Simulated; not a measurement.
# Single-point calculation of Ta

The run: single-point calculation of Ta (P6₃/mmc, 4 atoms in the cell). Method and program: DFT LDA, scalar-relativistic, plane waves, PAW, no spin polarisation.

The structure derives from a Materials Project entry. It belongs to a series of runs on one base structure; here: the relaxed cell repeated 2 times. Figures and captions count atoms from 1; the log counts them from 0 in places.

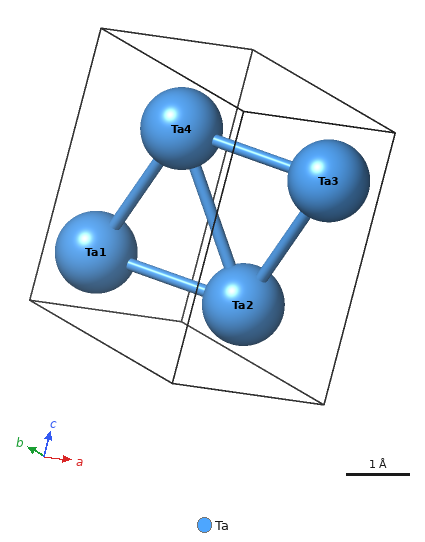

The structure (ball-and-stick view of the cell of the calculation, seen slightly off an axis; atoms are numbered from 1 in the order of the input). Near neighbours in the crystal (not all of them lie inside the picture): Ta has 12 Ta at 2.84 to 3.02 Å.

## Input
```yaml
crystal:
  lattice:
    - [-2.8385205507, 0.0, 0.0]
    - [-1.0e-10, 4.9164618122, 0.0]
    - [1.4192602754, -2.4582309061, -5.0658835793]
  atoms:
    - { symbol: Ta, position: [0.125, 0.7916666667, 0.25] }
    - { symbol: Ta, position: [0.625, 0.2916666667, 0.25] }
    - { symbol: Ta, position: [0.875, 0.2083333333, 0.75] }
    - { symbol: Ta, position: [0.375, 0.7083333333, 0.75] }
basis:
  ecutwfc: 420
kpoints:
  mp_grid: { grid: [12, 12, 12] }
hamiltonian:
  xc: lda
scf:
  occupations: { method: gaussian, width: 0.15 }
output:
  forces: true
  stress: true
  eigenvalues: true
  write_density: true
  write_potential: true
  elf: true
  volumetric_format: npy
```

Command:
```bash
dft run input.yaml --threads 1 --pin off --max-ram 2560MiB --backend cpu --events-out ev --progress --plain --runs-dir out
```

## The program's output
```
Engine: dft, x86_64-unknown-linux-gnu
Pseudopotentials: kind: paw
Pseudopotential: Ta, paw, valence charge 13, recommended cutoff 420 eV (normal), Ta.paw
Functional definition: SPW92
  exchange = slater_x
  correlation = pw_c
Crystal: 4 atoms, lattice volume = 70.697 Å³
Basis set: ecut = 420 eV, 1397 PW (Γ)
Bands: 32, of which v1, the nominal top of the filled ones, is band 26 counted from 1 (25 counted from 0)
Symmetry: 16 space group operations
Space group: P63/mmc (ITA 194), of the structure as read, at distance tolerance 4.1e-5 Å
k-points: 280 of 1728
Non-local potential: Ta, projectors of the file, l = 0: 3, l = 1: 2, l = 2: 2, l = 3: 1
PAW form: soft (Blöchl's): semilocal exchange-correlation on the pseudo side does not see the compensation charge
PAW frozen core: Ta, regenerated for the run's functional, and the local potential with it (the file was generated under x = pbe(κ = 0.804, μ = 0.2195149727645171), c = pbe(β = 0.06672455060314922))
PAW one-centre angular grid: Ta, 590 points (default); XC on 64 Gauss nodes
Initial density: superposition of atomic densities (neutral atoms: chi_scale 0, normalization atom), corrected by the library's trained network
Initial wavefunctions: pseudopotential atomic-orbital guess
Functional: x = slater, c = lda
SCF iter   1: F=—  HF=-38729.262802 eV  |F-HF|=—  |Δ(HF+E_count)|=         —  Δρ=8.62e-3  dr2=4.74e-2  ethr=1.77e-3  ⟨swp⟩=4.3  Hψ=34651  notcnv=0
preconditioner: auto → Kerker (q_TF=auto, 2.592 Å⁻¹)  [metal: Δε(μ)=0.003 eV  Ē_g=4.072 eV  σ=0.150 eV  W_gap=0.01  n_scr=22 (ndim 8)  ℏωp=19.8 eV  f_vac=0.000  D(μ)=4.53/eV (n_scr^D=42)]
SCF iter   2: F=—  HF=-38729.252561 eV  |F-HF|=—  |Δ(HF+E_count)|=   1.02e-2  Δρ=5.35e-3  dr2=1.92e-2  ethr=9.12e-5  ⟨swp⟩=1.0  Hψ=11200  notcnv=0
SCF iter   3: F=—  HF=-38729.245998 eV  |F-HF|=—  |Δ(HF+E_count)|=   6.56e-3  Δρ=5.49e-4  dr2=1.67e-4  ethr=3.69e-5  ⟨swp⟩=2.0  Hψ=11488  notcnv=0
SCF iter   4: F=—  HF=-38729.245946 eV  |F-HF|=—  |Δ(HF+E_count)|=   5.21e-5  Δρ=1.24e-4  dr2=5.36e-6  ethr=3.20e-7  ⟨swp⟩=2.0  Hψ=11674  notcnv=0
SCF iter   5: F=—  HF=-38729.245940 eV  |F-HF|=—  |Δ(HF+E_count)|=   6.28e-6  Δρ=1.70e-5  dr2=1.82e-7  ethr=1.03e-8  ⟨swp⟩=2.0  Hψ=10338  notcnv=0
SCF iter   6: F=-38729.245940 eV  HF=-38729.245940 eV  |F-HF|=1.56e-9  |Δ(HF+E_count)|=   6.29e-8  Δρ=3.03e-6  dr2=3.77e-9  ethr=1.92e-10  ⟨swp⟩=10.3  Hψ=57510  notcnv=0
SCF 1 converged in 6 iterations: F = -38729.245940 eV  dr2 = 3.77e-9
  greatest PAW one-centre occupation: 1.000 electrons in one spin orbital (limit 2), on the Ta atom at site 3 (counted from 0), in its partial waves of l = 0
```

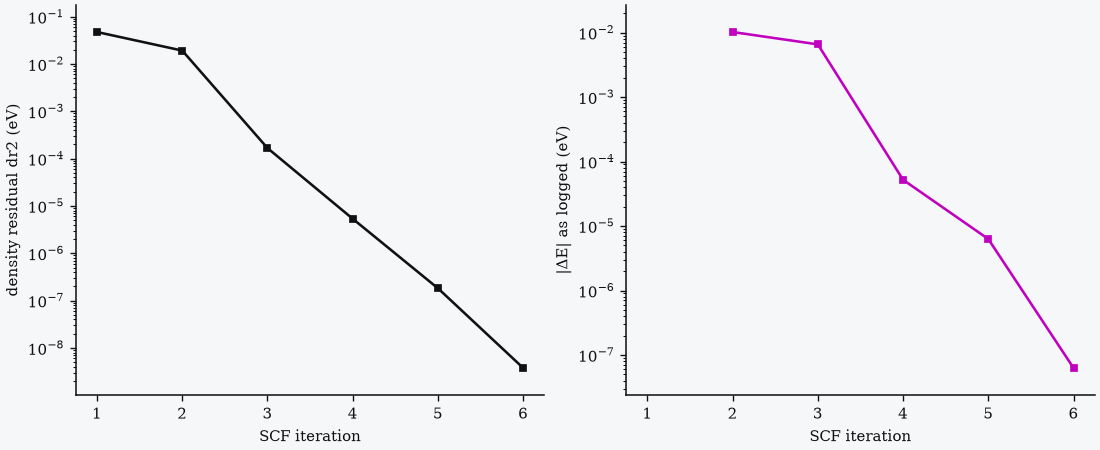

Convergence of the self-consistent field: density residual dr2 and size of the energy change against the SCF iteration. The residual falls at every step.

```
SCF converged after 6 iterations
Free energy (F): -38729.245940 eV
Harris-Foulkes:  -38729.245940 eV  (|F-HF|=1.56e-9)
Internal energy: -38729.195145 eV  (E = F + TS)
E sigma→0 (E₀):  -38729.220542 eV
Entropy (-TS):   -0.050795 eV (-12.699 meV/atom)
Fermi energy:    19.122389 eV
--- Per-component energies (eV) ---
  E_band       = -406.851372
  E_kinetic    = 1469.959671
  E_local      = -2188.441664  (includes V_loc(G=0)·N_el)
  E_nonlocal   = 84.011877
  E_hartree    = 759.061723
  E_xc         = -868.534503
  E_vxc        = -817.814643  (∫ρ·V_xc dr)
  E_paw        = -32596.204253  (= ΣΔE_a)
  E_vpaw       = -472.692333  (= ΣTr[D̂ρ^β])
  E_aug_tail   = 0.000551  (compensation charges beyond the density's cutoff)
  E_ewald      = -5390.084159
  E_core_change = 1.035611  (= ΣΔE_core)
  E_smearing   = -0.050795  (= −TS)
  E_closure    = 0.000000  (closes the sum)
  Σ components = -38729.245940   (vs F -38729.245940, Δ=0.00e0)
--- Forces (eV/Å), atoms counted from 1 ---
  atom   1  Ta     0.00000000    -0.01005706     0.00000000
  atom   2  Ta     0.00000000    -0.01005706     0.00000000
  atom   3  Ta    -0.00000000     0.01005706    -0.00000000
  atom   4  Ta    -0.00000000     0.01005706    -0.00000000
  max |Σ_I F_I| component: 3.47e-18 eV/Å
--- Stress (GPa, compression-positive) ---
       -0.246335      -0.000000      -0.000000
       -0.000000      -0.057748       0.000000
       -0.000000       0.000000       0.075817
  P = ⅓ Tr σ = -0.0761 GPa (-0.761 kbar)
--- Band table (eV; the first three rows and the last of 280) ---
  k-point 0: bands = ["-48.2817", "-48.2032", "-48.1295", "-48.1295", "-15.4780", "-15.4780", "-15.3602", "-14.5906", "-14.5906", "-14.4543", "-14.4543", "-14.3500", "-14.2122", "-14.2101", "-14.1129", "-14.1108", "10.7651", "14.0237", "14.5333", "14.5333", "16.5998", "16.5998", "18.4235", "19.2943", "19.6805", "19.6815", "20.2858", "20.2867", "20.9312", "20.9312", "21.8217", "21.8217"]
  k-point 1: bands = ["-48.2804", "-48.2045", "-48.1329", "-48.1262", "-15.4931", "-15.4542", "-15.3441", "-14.6357", "-14.5551", "-14.4777", "-14.4308", "-14.3685", "-14.2105", "-14.2084", "-14.1146", "-14.1125", "10.8306", "14.0011", "14.3887", "14.7296", "16.5526", "16.6571", "18.3913", "19.1704", "19.6706", "19.6716", "20.2581", "20.2591", "20.4180", "21.2729", "21.3191", "22.2943"]
  k-point 2: bands = ["-48.2765", "-48.2085", "-48.1359", "-48.1231", "-15.4988", "-15.4244", "-15.2967", "-14.6869", "-14.5307", "-14.4994", "-14.4223", "-14.4088", "-14.2056", "-14.2035", "-14.1196", "-14.1175", "11.0231", "13.9244", "14.3328", "14.9092", "16.6219", "16.6275", "18.3013", "18.8539", "19.6485", "19.6494", "19.9825", "20.1813", "20.1822", "20.8072", "21.3401", "22.4792"]
  k-point 279: bands = ["-48.1386", "-48.1386", "-48.1205", "-48.1205", "-15.4977", "-15.4977", "-15.3942", "-15.3942", "-14.7391", "-14.7391", "-14.5167", "-14.5167", "-14.5163", "-14.5163", "-14.3882", "-14.3882", "14.3798", "14.3798", "15.0061", "15.0061", "16.4283", "16.4283", "16.9120", "16.9120", "19.7289", "19.7289", "20.4360", "20.4360", "20.9474", "20.9474", "23.7655", "23.7655"]
```

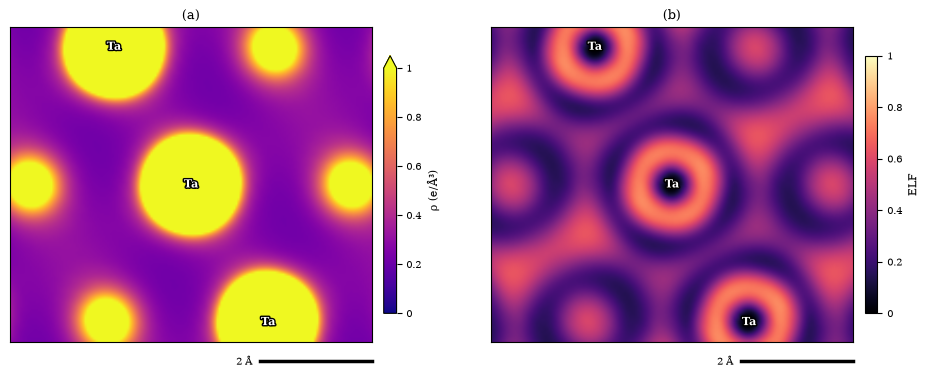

(a) valence pseudo-density; (b) electron localisation function on the (11̄0) plane of the calculation cell. The section cuts through Ta sites. Ta–Ta (2.84 Å): ρ is about 0.33 e/Å³ halfway; the ELF is about 0.30 at the midpoint; no localised pair between them. Away from the nuclei the density in this plane falls to 0.22 e/Å³ at its lowest. 5. The strong features right at Ta lie inside the PAW spheres (semicore, d or f shells) and say nothing about bonding. Core electrons are frozen (PAW), so the fields are smoothed inside the atomic spheres.

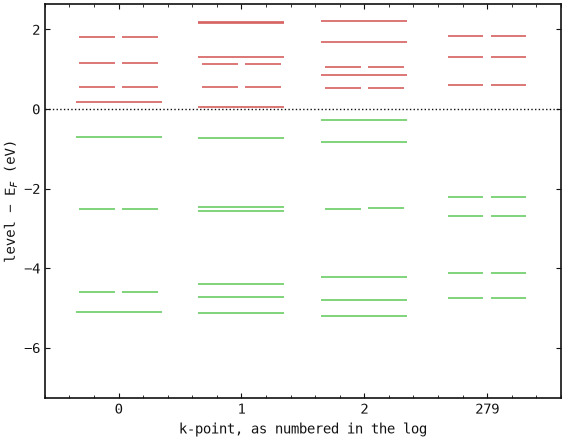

Kohn–Sham levels near the Fermi level (dotted) at the few k-points that the log prints; levels within 0.02 eV of each other stand side by side. The system is metallic on the full mesh.

## Summary

| quantity | value |
| --- | --- |
| outcome | converged |
| space group (tolerance 0.01 Å) | P6₃/mmc (194) |
| electrons treated | 52 |
| free energy | −38729.2459 eV |
| Fermi energy | 19.122 eV |
| gap on the k-point mesh | none (metallic) |
| pressure | −0.08 GPa |
| largest force (length of the vector) | 0.010 eV/Å |
| hardware | 1 thread of AMD EPYC (Zen 5), 32 GiB of memory available, shared host |
| wall time | 8.6 s |
| peak memory | 0.69 GiB |

Spin–orbit coupling is left out, which matters for Ta.
